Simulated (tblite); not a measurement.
# C2H2F4 (norflurane): GFN2-xTB

Aim: the response to a field of C2H2F4 (norflurane). Input form: a Python script.

The results are computed with tblite 0.8.0.

16 further runs of the same task are left out: 16 set aside as unsound or not needed.

**What was measured.**

From NIST CCCBDB, for the gas: mean polarisability 30.7 bohr³.

The runs below are set against these values where they give the same quantity.

## 1. The structure to begin with

C2H2F4: 8 atoms, total charge 0, spin state singlet. SMILES: `FCC(F)(F)F`. The shape is that of a PBE0-D4/def2-TZVP optimisation.

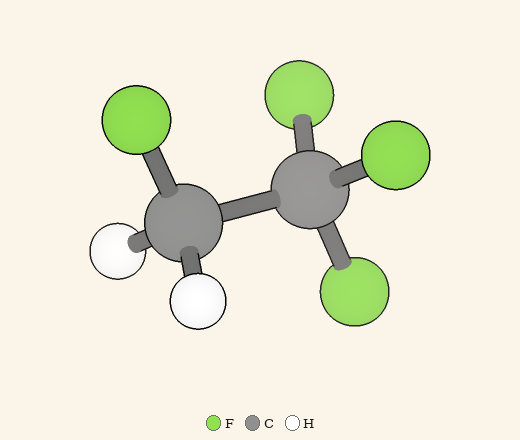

Viewed from a chosen angle; fluorine green, carbon grey, hydrogen white.

## 2. The polarisability at GFN2-xTB

start.xyz

```xyz
8

F     -0.224600    -1.506500     0.915200
C     -0.211200    -0.737800    -0.211700
C      0.211200     0.674300     0.135500
F      1.434400     0.711300     0.662400
F      0.217100     1.411800    -0.982100
F     -0.624600     1.243600     1.002900
H      0.502000    -1.148600    -0.930100
H     -1.212300    -0.705100    -0.647900
```

job.py

```python
import json
import numpy as np
from tblite.interface import Calculator
from tblite.library import ffi
from tblite.interface import symbols_to_numbers

symbols = list(map(str, np.loadtxt("start.xyz", skiprows=2, usecols=0, dtype=str, ndmin=1)))
numbers = np.array(symbols_to_numbers(symbols))
positions = np.loadtxt("start.xyz", skiprows=2, usecols=(1, 2, 3), ndmin=2) / 0.529177210903

def dipole(field):
    xtb = Calculator("GFN2-xTB", numbers, positions, charge=0, uhf=0)
    xtb.set("verbosity", 0)
    xtb.set("accuracy", 0.01)
    xtb.add("electric-field", ffi.new("double[3]", list(field)))
    return xtb.singlepoint()

F = 0.001  # field step, atomic units
sp = dipole([0.0, 0.0, 0.0])
alpha = np.array([(dipole(F * v).get('dipole') - dipole(-F * v).get('dipole')) / (2 * F) for v in np.eye(3)])
print(f"E = {sp.get('energy'):.8f} Eh")
print("polarizability tensor (bohr^3)")
for row in alpha:
    print("".join(f"{v:12.4f}" for v in row))
w = np.linalg.eigvalsh((alpha + alpha.T) / 2)
print("principal values", np.round(w, 3), " isotropic %.3f" % w.mean())
out = {k: np.asarray(sp.get(k)).tolist() for k in ("energy", "gradient", "charges", "dipole", "orbital-energies", "orbital-occupations")}
out.update(symbols=symbols, positions=(positions * 0.529177210903).tolist(), alpha=alpha.tolist())
json.dump(out, open("results.json", "w"))
```

Launch:

```
$ python job.py
```

Log:

```text
E = -24.22795767 Eh
polarizability tensor (bohr^3)
     12.2702     -0.1997      0.0334
     -0.1997     11.7284     -0.2897
      0.0334     -0.2897     12.9735
principal values [11.611 12.316 13.045]  isotropic 12.324
```

It took 0.47 s on 1 thread of Intel Xeon at 2.50GHz (Skylake/Cascade Lake), shared host.

## 3. Summary of results

At GFN2-xTB:

```
                  quantity         value
              total energy  -24.22796 Eh
             dipole moment        2.70 D
               HOMO energy     -13.64 eV
               LUMO energy      -1.00 eV
             HOMO–LUMO gap      12.63 eV
  largest force on an atom    0.349 eV/Å
mean static polarisability    12.3 bohr³
```

**Reading.** The largest force is 0.35 eV/Å: the shape isn't a stationary point for this species at this level. The measured mean polarisability is 30.7 bohr³ (NIST CCCBDB); the computed value is 18.4 bohr³ (60 %) too low.
